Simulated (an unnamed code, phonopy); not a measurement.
## ZnCu: free energy at 0 K against volume, fitted and tested on a withheld row

System: ZnCu, 1 Zn and 1 Cu in the cell, space group Pm-3m. From the study “Grüneisen parameters and expansion of ZnCu (Pm-3m)”.

Method: DFT PBEsol, scalar-relativistic, plane waves, PAW (unnamed code). Settings shared by all rows: cutoff 420 eV.

Computed values, one withheld:

| volume (Å³/atom) | free energy at 0 K (meV/atom) |
| --- | --- |
| 11.929 | 7.41 |
| 12.114 | 2.63 |
| 12.298 | 0.48 |
| 12.482 | 0.71 |
| 12.667 | ? |
| 12.913 | 9.45 |

What free energy at 0 K should the row at volume = 12.667 Å³/atom hold? Fit a suitable law to the other rows.

**Law.** Energy against volume follows the Birch–Murnaghan form, which is a polynomial in the Eulerian strain: second order (which fixes B′ at 4), a parabola in t = (V/12.482)^(−2/3) − 1. In symbols, E = c0 + c1 t + c2 t², with free energy at 0 K in meV/atom.

**Fit.** Least squares on 5 rows gives c0 = 0.68574, c1 = -134.315 and c2 = 11512.

| volume (Å³/atom) | t | computed | fit | computed − fit |
| --- | --- | --- | --- | --- |
| 11.929 | 0.030671 | 7.41 | 7.396 | 0.014 |
| 12.114 | 0.020151 | 2.63 | 2.654 | -0.024 |
| 12.298 | 0.0099498 | 0.48 | 0.489 | -0.009 |
| 12.482 | 0 | 0.71 | 0.686 | 0.024 |
| 12.913 | -0.022377 | 9.45 | 9.456 | -0.006 |

The slope vanishes at t = 0.005834, so the minimum lies at V = 12.482 × (1 + t)^(−3/2) = 12.37 Å³/atom. There B = V d²E/dV² = (4/9)(1 + t)² (d²E/dt²) / V = 134 GPa.

**Prediction.** At volume = 12.667 Å³/atom, t = -0.0097604, so the law predicts 3.093 meV/atom. The computed value is 3.13 meV/atom, 0.037 above the prediction. The row lies between fitted rows, so this is an interpolation. The miss is 2.1 times the rms residual of the fit, 0.017.

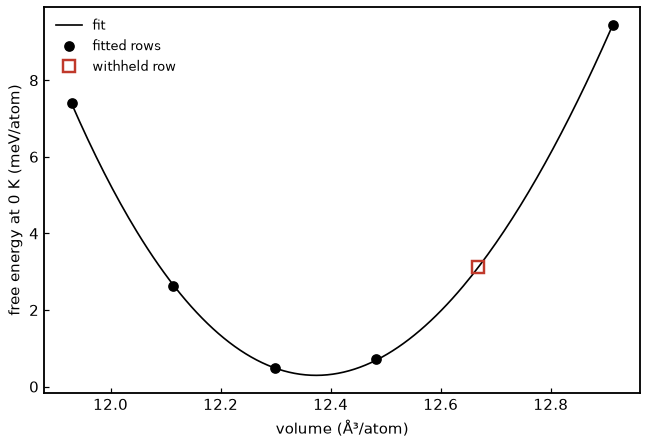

The rows, the fitted law and the withheld row.

Measured cost of this study's runs, whether or not they are used above (unnamed code, PBEsol, ZnCu, 2 atoms, cutoff 420 eV), all on 4 threads of Arm Neoverse N1, shared host:

| run | k-mesh | q-mesh | runs | wall time |
| --- | --- | --- | --- | --- |
| SCF | 6×6×6 | – | 1 | 0.63 s |
| cell relaxation | 14×14×14 | – | 1 | 8.5 s |
| cell relaxation | 16×16×16 | – | 1 | 8.2 s |
| DFPT phonons | 16×16×16 | 4×4×4 | 6 | 14 to 15 min each |
| SCF | 16×16×16 | – | 5 | 1.9 s each |

[Hosts, paths, dates, database ids (printed as entryN), source tags and the programs' standing remarks are cut or masked in the printed files.]

[A step with changed settings may run another functional than the one named; its input shows which.]
